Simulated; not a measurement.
# Phonon calculation of CdSe

System: CdSe (P6₃mc, 4 atoms in the cell).
Method: DFT, PBEsol, PAW with the program's default frozen-core files, scalar-relativistic; harmonic phonons by finite displacements, no spin polarisation.

The structure derives from an entry of the Crystallography Open Database. It belongs to a series of runs on one base structure; here: zone-centre phonons by PAW under 15 GPa.

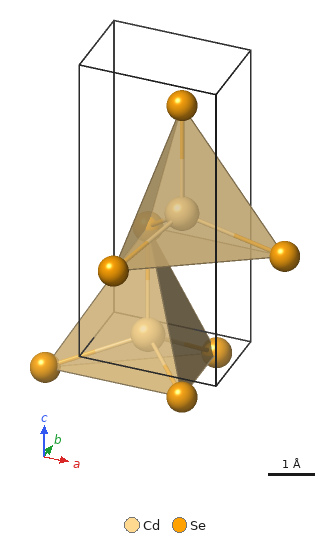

The structure as given in the input (polyhedral view of the cell of the calculation, seen slightly off an axis; polyhedra are completed across the faces of the cell).

### Summary

| quantity | value |
| --- | --- |
| outcome | converged |
| space group (tolerance 0.01 Å) | P6₃mc (186) |
| electrons treated | 72 |
| free energy | −27218.0558 eV |
| Fermi energy | 10.406 eV |
| gap on the k-point mesh | 0.86 eV |
| largest force (length of the vector) | under 0.001 eV/Å |
| hardware | 1 thread of Intel Xeon (Sapphire Rapids), 64 GiB of memory available, shared host |
| wall time | 39 s |
| peak memory | 0.46 GiB |

### Input
```yaml
crystal:
  lattice:
    - [4.01823191805, 0.0, 0.0]
    - [-2.00911595903, 3.47989091933, 0.0]
    - [0.0, 0.0, 6.67381037154]
  atoms:
    - { symbol: Cd, position: [0.333333333333, 0.666666666667, 0.007395585932] }
    - { symbol: Cd, position: [0.666666666667, 0.333333333333, 0.507395585932] }
    - { symbol: Se, position: [0.333333333333, 0.666666666667, 0.377604414068] }
    - { symbol: Se, position: [0.666666666667, 0.333333333333, 0.877604414068] }
kpoints:
  mp_grid: { grid: [6, 6, 4] }
scf:
  occupations: { method: fixed }
hamiltonian:
  xc: pbesol
  pseudopotentials: { kind: paw }
phonons:
  supercell: [1, 1, 1]
```

Command:
```bash
dft run input.yaml --threads 1 --pin off --max-ram 3072MiB --backend cpu --events-out ev --progress --plain --runs-dir out
```

### The program's output
```
Engine: dft, x86_64-unknown-linux-gnu
Pseudopotentials: kind: paw
Pseudopotential: Cd, paw, valence charge 20, recommended cutoff 420 eV (normal), Cd.paw
Pseudopotential: Se, paw, valence charge 16, recommended cutoff 420 eV (normal), Se.paw
Functional definition: PBEsol
  exchange = pbesol_x
  correlation = pbesol_c
Crystal: 4 atoms, lattice volume = 93.320 Å³
Basis set: ecut = 420 eV, 1811 PW (Γ), exchange–correlation on 54×54×90 points (8 copies of the dense FFT grid, shifted against one another)
Bands: 44, of which v1, the nominal top of the filled ones, is band 36 counted from 1 (35 counted from 0)
Symmetry: 12 space group operations
k-points: 21 of 144 (time reversal used)
Non-local potential: Cd, projectors of the file, l = 0: 3, l = 1: 2, l = 2: 2, l = 3: 1
Non-local potential: Se, projectors of the file, l = 0: 2, l = 1: 2, l = 2: 3, l = 3: 1
PAW form: soft (Blöchl's): semilocal exchange-correlation on the pseudo side does not see the compensation charge
PAW frozen core: Cd, regenerated for the run's functional, and the local potential with it (the file was generated under x = pbe(κ = 0.804, μ = 0.2195149727645171), c = pbe(β = 0.06672455060314922))
PAW frozen core: Se, regenerated for the run's functional, and the local potential with it (the file was generated under x = pbe(κ = 0.804, μ = 0.2195149727645171), c = pbe(β = 0.06672455060314922))
PAW one-centre angular grid: Cd, 590 points (default); XC on 64 Gauss nodes
PAW one-centre angular grid: Se, 590 points (default); XC on 64 Gauss nodes
Initial density: superposition of atomic densities (neutral atoms: chi_scale 0, normalization atom), corrected by the library's trained network
Initial wavefunctions: pseudopotential atomic-orbital guess
Functional: x = pbesol(κ = 0.804, μ = 0.12345679012345678), c = pbesol(β = 0.046)
SCF iter   1: F=—  HF=-27218.061111 eV  |F-HF|=—  |Δ(HF+E_count)|=         —  Δρ=4.42e-3  dr2=1.87e-2  ethr=1.77e-3  ⟨swp⟩=4.9  Hψ=2830  notcnv=0  defer=122
preconditioner: auto → Resta (q_TF=auto, 2.613 Å⁻¹)  ε∞=4.2  [insulator: Δε(μ)=0.831 eV  Ē_g=12.931 eV  n_scr=34 (ndim 8)  ℏωp=23.1 eV  f_vac=0.147  ε∞_Penn≈4.2]
SCF iter   2: F=—  HF=-27218.056396 eV  |F-HF|=—  |Δ(HF+E_count)|=   4.72e-3  Δρ=1.58e-3  dr2=3.11e-3  ethr=2.60e-5  ⟨swp⟩=2.3  Hψ=1615  notcnv=0  defer=124
SCF iter   3: F=—  HF=-27218.055761 eV  |F-HF|=—  |Δ(HF+E_count)|=   6.35e-4  Δρ=5.81e-4  dr2=4.52e-4  ethr=4.31e-6  ⟨swp⟩=2.1  Hψ=1084  notcnv=0  defer=124
SCF iter   4: F=—  HF=-27218.055787 eV  |F-HF|=—  |Δ(HF+E_count)|=   2.58e-5  Δρ=1.62e-4  dr2=2.76e-5  ethr=6.28e-7  ⟨swp⟩=2.0  Hψ=1285  notcnv=0  defer=124
SCF iter   5: F=—  HF=-27218.055809 eV  |F-HF|=—  |Δ(HF+E_count)|=   2.21e-5  Δρ=7.12e-5  dr2=5.85e-6  ethr=3.83e-8  ⟨swp⟩=2.0  Hψ=1451  notcnv=0  defer=61
SCF iter   6: F=—  HF=-27218.055839 eV  |F-HF|=—  |Δ(HF+E_count)|=   2.96e-5  Δρ=2.27e-5  dr2=4.36e-7  ethr=8.12e-9  ⟨swp⟩=2.0  Hψ=1451  notcnv=0  defer=61
SCF iter   7: F=—  HF=-27218.055840 eV  |F-HF|=—  |Δ(HF+E_count)|=   7.95e-7  Δρ=4.97e-6  dr2=2.60e-8  ethr=6.05e-10  ⟨swp⟩=2.0  Hψ=1241  notcnv=0  defer=61
SCF iter   8: F=—  HF=-27218.055840 eV  |F-HF|=—  |Δ(HF+E_count)|=   3.50e-8  Δρ=1.31e-6  dr2=1.89e-9  ethr=3.61e-11  ⟨swp⟩=2.0  Hψ=1451  notcnv=0  defer=61
SCF iter   9: F=—  HF=-27218.055840 eV  |F-HF|=—  |Δ(HF+E_count)|=   2.05e-9  Δρ=2.51e-7  dr2=7.88e-11  ethr=2.62e-12  ⟨swp⟩=2.0  Hψ=1451  notcnv=0  defer=61
SCF iter  10: F=-27218.055840 eV  HF=-27218.055840 eV  |F-HF|=3.64e-12  |Δ(HF+E_count)|=  7.64e-11  Δρ=5.95e-8  dr2=3.29e-12  ethr=1.00e-12  ⟨swp⟩=9.7  Hψ=4450  notcnv=0
SCF 1 converged in 10 iterations: F = -27218.055840 eV  dr2 = 3.29e-12
  greatest PAW one-centre occupation: 1.000 electrons in one spin orbital (limit 2), on the Cd atom at site 1 (counted from 0), in its partial waves of l = 0
Symmetry: 2 space group operations
k-points: 47 of 144 (time reversal used)
Initial density: handed on by an earlier stage of this run
Initial wavefunctions: those handed on with the density
iter 1 solved again at ethr=6.31e-8 eV; its pass at ethr=3.10e-3 eV (dr2=4.54e-5 eV) is discarded
SCF iter   1: F=—  HF=-27218.055795 eV  |F-HF|=—  |Δ(HF+E_count)|=         —  Δρ=1.34e-4  dr2=1.33e-5  ethr=6.31e-8  ⟨swp⟩=3.0  Hψ=7828  notcnv=0  defer=228
preconditioner: auto → Resta (q_TF=auto, 2.613 Å⁻¹)  ε∞=4.2  [insulator: Δε(μ)=0.863 eV  Ē_g=12.979 eV  n_scr=34 (ndim 8)  ℏωp=23.1 eV  f_vac=0.139  ε∞_Penn≈4.2]
SCF iter   2: F=—  HF=-27218.055817 eV  |F-HF|=—  |Δ(HF+E_count)|=   2.13e-5  Δρ=5.73e-5  dr2=1.82e-6  ethr=1.84e-8  ⟨swp⟩=2.0  Hψ=2599  notcnv=0  defer=137
SCF iter   3: F=—  HF=-27218.055810 eV  |F-HF|=—  |Δ(HF+E_count)|=   6.69e-6  Δρ=1.21e-5  dr2=6.85e-8  ethr=2.53e-9  ⟨swp⟩=2.0  Hψ=3175  notcnv=0  defer=137
SCF iter   4: F=—  HF=-27218.055810 eV  |F-HF|=—  |Δ(HF+E_count)|=   1.92e-8  Δρ=3.07e-6  dr2=1.16e-8  ethr=9.51e-11  ⟨swp⟩=2.1  Hψ=2758  notcnv=0  defer=137
SCF iter   5: F=—  HF=-27218.055810 eV  |F-HF|=—  |Δ(HF+E_count)|=   2.63e-9  Δρ=9.73e-7  dr2=1.69e-9  ethr=1.61e-11  ⟨swp⟩=2.0  Hψ=3515  notcnv=0  defer=137
SCF iter   6: F=—  HF=-27218.055810 eV  |F-HF|=—  |Δ(HF+E_count)|=  1.78e-10  Δρ=3.79e-7  dr2=2.04e-10  ethr=2.35e-12  ⟨swp⟩=2.0  Hψ=3247  notcnv=0  defer=137
SCF iter   7: F=—  HF=-27218.055810 eV  |F-HF|=—  |Δ(HF+E_count)|=  2.18e-11  Δρ=1.48e-7  dr2=2.33e-11  ethr=1.00e-12  ⟨swp⟩=2.0  Hψ=3247  notcnv=0  defer=137
SCF iter   8: F=-27218.055810 eV  HF=-27218.055810 eV  |F-HF|=2.18e-11  |Δ(HF+E_count)|=  1.09e-11  Δρ=5.04e-8  dr2=2.52e-12  ethr=1.00e-12  ⟨swp⟩=5.0  Hψ=8407  notcnv=0
SCF 2 converged in 8 iterations: F = -27218.055810 eV  dr2 = 2.52e-12
  greatest PAW one-centre occupation: 1.000 electrons in one spin orbital (limit 2), on the Cd atom at site 0 (counted from 0), in its partial waves of l = 0
iter 1 solved again at ethr=1.00e-12 eV; its pass at ethr=3.10e-3 eV (dr2=4.79e-10 eV) is discarded
SCF iter   1: F=—  HF=-27218.055807 eV  |F-HF|=—  |Δ(HF+E_count)|=         —  Δρ=1.84e-6  dr2=1.44e-9  ethr=1.00e-12  ⟨swp⟩=3.0  Hψ=8902  notcnv=0  defer=137
preconditioner: auto → Resta (q_TF=auto, 2.613 Å⁻¹)  ε∞=4.2  [insulator: Δε(μ)=0.863 eV  Ē_g=12.978 eV  n_scr=34 (ndim 8)  ℏωp=23.1 eV  f_vac=0.139  ε∞_Penn≈4.2]
SCF iter   2: F=—  HF=-27218.055810 eV  |F-HF|=—  |Δ(HF+E_count)|=   3.35e-6  Δρ=7.52e-7  dr2=1.31e-10  ethr=1.00e-12  ⟨swp⟩=3.0  Hψ=3818  notcnv=0  defer=137
SCF iter   3: F=—  HF=-27218.055810 eV  |F-HF|=—  |Δ(HF+E_count)|=    0.00e0  Δρ=3.79e-7  dr2=3.20e-11  ethr=1.00e-12  ⟨swp⟩=1.0  Hψ=1931  notcnv=0  defer=137
SCF iter   4: F=-27218.055810 eV  HF=-27218.055810 eV  |F-HF|=3.64e-12  |Δ(HF+E_count)|=  1.09e-11  Δρ=2.97e-8  dr2=7.20e-13  ethr=1.00e-12  ⟨swp⟩=4.0  Hψ=8837  notcnv=0
SCF 3 converged in 4 iterations: F = -27218.055810 eV  dr2 = 7.20e-13
iter 1 solved again at ethr=3.05e-8 eV; its pass at ethr=3.10e-3 eV (dr2=2.20e-5 eV) is discarded
SCF iter   1: F=—  HF=-27218.055795 eV  |F-HF|=—  |Δ(HF+E_count)|=         —  Δρ=1.68e-4  dr2=1.68e-5  ethr=3.05e-8  ⟨swp⟩=2.0  Hψ=7314  notcnv=0  defer=137
SCF iter   2: F=—  HF=-27218.055796 eV  |F-HF|=—  |Δ(HF+E_count)|=   4.36e-7  Δρ=7.76e-5  dr2=3.18e-6  ethr=2.34e-8  ⟨swp⟩=2.0  Hψ=3172  notcnv=0  defer=137
SCF iter   3: F=—  HF=-27218.055807 eV  |F-HF|=—  |Δ(HF+E_count)|=   1.12e-5  Δρ=9.83e-6  dr2=9.18e-8  ethr=4.42e-9  ⟨swp⟩=2.0  Hψ=3247  notcnv=0  defer=137
SCF iter   4: F=—  HF=-27218.055807 eV  |F-HF|=—  |Δ(HF+E_count)|=   6.97e-8  Δρ=5.09e-6  dr2=2.01e-8  ethr=1.28e-10  ⟨swp⟩=2.0  Hψ=3255  notcnv=0  defer=137
SCF iter   5: F=—  HF=-27218.055807 eV  |F-HF|=—  |Δ(HF+E_count)|=   4.29e-9  Δρ=1.01e-6  dr2=1.11e-9  ethr=2.80e-11  ⟨swp⟩=2.0  Hψ=3529  notcnv=0  defer=137
SCF iter   6: F=—  HF=-27218.055807 eV  |F-HF|=—  |Δ(HF+E_count)|=  4.91e-10  Δρ=3.49e-7  dr2=1.78e-10  ethr=1.54e-12  ⟨swp⟩=2.0  Hψ=3247  notcnv=0  defer=137
SCF iter   7: F=—  HF=-27218.055807 eV  |F-HF|=—  |Δ(HF+E_count)|=  1.09e-10  Δρ=1.40e-7  dr2=2.31e-11  ethr=1.00e-12  ⟨swp⟩=2.0  Hψ=3239  notcnv=0  defer=137
SCF iter   8: F=-27218.055807 eV  HF=-27218.055807 eV  |F-HF|=3.64e-12  |Δ(HF+E_count)|=  7.28e-12  Δρ=4.66e-8  dr2=2.04e-12  ethr=1.00e-12  ⟨swp⟩=5.0  Hψ=8574  notcnv=0
SCF 4 converged in 8 iterations: F = -27218.055807 eV  dr2 = 2.04e-12
iter 1 solved again at ethr=1.00e-12 eV; its pass at ethr=3.10e-3 eV (dr2=5.23e-10 eV) is discarded
SCF iter   1: F=—  HF=-27218.055804 eV  |F-HF|=—  |Δ(HF+E_count)|=         —  Δρ=1.58e-6  dr2=8.63e-10  ethr=1.00e-12  ⟨swp⟩=3.0  Hψ=8905  notcnv=0  defer=137
SCF iter   2: F=—  HF=-27218.055807 eV  |F-HF|=—  |Δ(HF+E_count)|=   3.08e-6  Δρ=8.23e-7  dr2=2.15e-10  ethr=1.00e-12  ⟨swp⟩=3.0  Hψ=3835  notcnv=0  defer=137
SCF iter   3: F=—  HF=-27218.055807 eV  |F-HF|=—  |Δ(HF+E_count)|=  7.28e-12  Δρ=3.30e-7  dr2=3.58e-11  ethr=1.00e-12  ⟨swp⟩=1.0  Hψ=1931  notcnv=0  defer=137
SCF iter   4: F=-27218.055807 eV  HF=-27218.055807 eV  |F-HF|=1.46e-11  |Δ(HF+E_count)|=  7.28e-12  Δρ=4.35e-8  dr2=1.51e-12  ethr=1.00e-12  ⟨swp⟩=4.0  Hψ=8801  notcnv=0
SCF 5 converged in 4 iterations: F = -27218.055807 eV  dr2 = 1.51e-12
SCF converged after 10 iterations
Free energy (F): -27218.055840 eV
Harris-Foulkes:  -27218.055840 eV  (|F-HF|=3.64e-12)
Internal energy: -27218.055840 eV  (E = F + TS)
E sigma→0 (E₀):  -27218.055840 eV
Fermi energy:    10.406369 eV
--- Per-component energies (eV) ---
  E_band       = -1615.569335
  E_kinetic    = 1257.828254
  E_local      = -11882.770627  (includes V_loc(G=0)·N_el)
  E_nonlocal   = -1113.790773
  E_hartree    = 5703.732536
  E_xc         = -562.873698
  E_vxc        = -645.330266  (∫ρ·V_xc dr)
  E_paw        = -11761.165637  (= ΣΔE_a)
  E_vpaw       = -638.969898  (= ΣTr[D̂ρ^β])
  E_aug_tail   = -0.001182  (compensation charges beyond the density's cutoff)
  E_ewald      = -8861.715534
  E_core_change = 2.700820  (= ΣΔE_core)
  E_smearing   = -0.000000  (= −TS)
  E_closure    = 0.000000  (closes the sum)
  Σ components = -27218.055840   (vs F -27218.055840, Δ=0.00e0)
--- Forces (eV/Å), atoms counted from 1 ---
  atom   1  Cd     0.00000000    -0.00000000    -0.00001161
  atom   2  Cd     0.00000000     0.00000000    -0.00001161
  atom   3  Se     0.00000000    -0.00000000     0.00001183
  atom   4  Se    -0.00000000     0.00000000     0.00001183
  max |Σ_I F_I| component: 4.51e-7 eV/Å
--- Band table (eV; the first three rows and the last of 21) ---
  k-point 0: bands = ["-91.6822", "-91.6821", "-52.7907", "-52.7899", "-52.7878", "-52.7878", "-52.7876", "-52.7876", "-36.8419", "-36.8415", "-36.8361", "-36.8361", "-36.8360", "-36.8360", "-36.8273", "-36.8273", "-36.8272", "-36.8272", "-3.5167", "-2.9444", "1.5870", "1.6359", "1.6359", "1.7517", "1.7517", "2.1749", "2.1749", "2.2764", "2.2764", "2.6508", "4.6042", "9.3393", "9.3393", "10.2354", "10.4064", "10.4064", "11.2696", "12.7789", "16.1969", "16.1969", "16.2206", "17.5297", "17.5297", "18.4172"]
  k-point 1: bands = ["-91.6821", "-91.6821", "-52.7906", "-52.7900", "-52.7878", "-52.7878", "-52.7876", "-52.7876", "-36.8418", "-36.8416", "-36.8361", "-36.8361", "-36.8361", "-36.8361", "-36.8273", "-36.8273", "-36.8272", "-36.8272", "-3.4337", "-3.0279", "1.6309", "1.6488", "1.6488", "1.7304", "1.7304", "2.1932", "2.1932", "2.2560", "2.2652", "2.2652", "5.4376", "8.8675", "9.4806", "9.4806", "10.2324", "10.2324", "12.3852", "12.8673", "15.9009", "16.2962", "16.2962", "17.1947", "17.1947", "17.6695"]
  k-point 2: bands = ["-91.6821", "-91.6821", "-52.7903", "-52.7903", "-52.7877", "-52.7877", "-52.7877", "-52.7877", "-36.8417", "-36.8417", "-36.8361", "-36.8361", "-36.8361", "-36.8361", "-36.8272", "-36.8272", "-36.8272", "-36.8272", "-3.2312", "-3.2312", "1.6855", "1.6855", "1.6855", "1.6855", "1.8218", "1.8218", "2.2327", "2.2327", "2.2327", "2.2327", "7.0638", "7.0638", "9.8404", "9.8404", "9.8404", "9.8404", "12.9890", "12.9890", "16.3346", "16.3346", "16.6455", "16.6455", "16.6455", "16.6455"]
  k-point 20: bands = ["-91.6821", "-91.6821", "-52.7903", "-52.7903", "-52.7883", "-52.7883", "-52.7882", "-52.7882", "-36.8416", "-36.8416", "-36.8363", "-36.8363", "-36.8361", "-36.8361", "-36.8273", "-36.8273", "-36.8271", "-36.8271", "-2.7928", "-2.7928", "1.8471", "1.8471", "1.8612", "1.8612", "2.1639", "2.1639", "2.1869", "2.1869", "2.9257", "2.9257", "5.2094", "5.2094", "7.0048", "7.0048", "8.6912", "8.6912", "14.1670", "14.1670", "15.8522", "15.8522", "17.1707", "17.1707", "19.2711", "19.2711"]
--- Phonons: 4 displaced members + reference (amplitude 0.0025 Å, Σ member SCF iterations 24) ---
  symmetry images taken by strict's conditions (phonons.symmetry_images: auto; settled by no image being taken that strict refuses)
  ASR residual: 1.414e-4 → 0.000e0 eV/Å²; symmetrization residual: 1.140e-4 eV/Å²
  largest component of a force at the reference: 1.2e-5 eV/Å
  ASR residual per site (eV/Å²): 6.39e-5 6.39e-5 1.41e-4 1.41e-4
  Γ frequencies (cm⁻¹): -33.63 -33.63 0.00 0.00 0.00 142.18 227.65 227.65 233.38 237.20 237.20 251.33
  density of states and harmonic sums: on the 18×18×9 q-mesh, interpolated from the force constants of a 1×1×1 supercell (no non-analytic term)
  largest difference from the sums on the solved wave vectors: F 9.21e-1 eV, S 1.35e-3 and C_V 4.25e-4 eV/K
  zero-point energy: 0.118164 eV/cell   skipped modes (ω ≤ 0): 37, of them read as no rigid motion or as one in doubt: 34 (6.927e-2 modes/cell left out, lowest -33.63 cm⁻¹)   left out of the sums: 5.86e-3 of the cell's modes: C_V's classical limit lies that fraction below 3 k_B per atom; for a crystal, a wire or a layer, F and S can be off by more, and a phonons.interpolated_qmesh denser along its periods is the remedy for the sampling
```

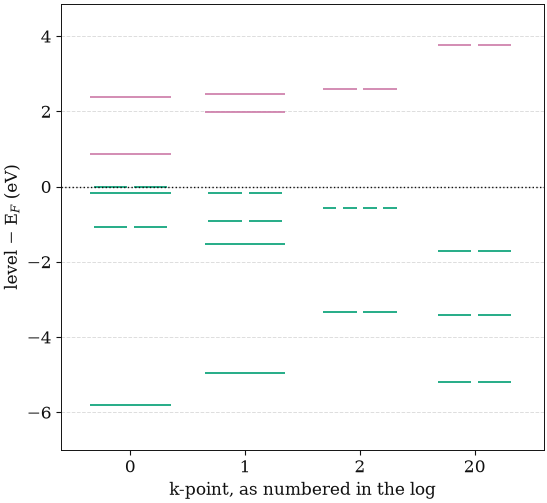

Kohn–Sham levels near the Fermi level (dotted) at the few k-points that the log prints; levels within 0.02 eV of each other stand side by side. Among these points the highest filled and lowest empty levels are 0.86 eV apart, which is the gap on the mesh.
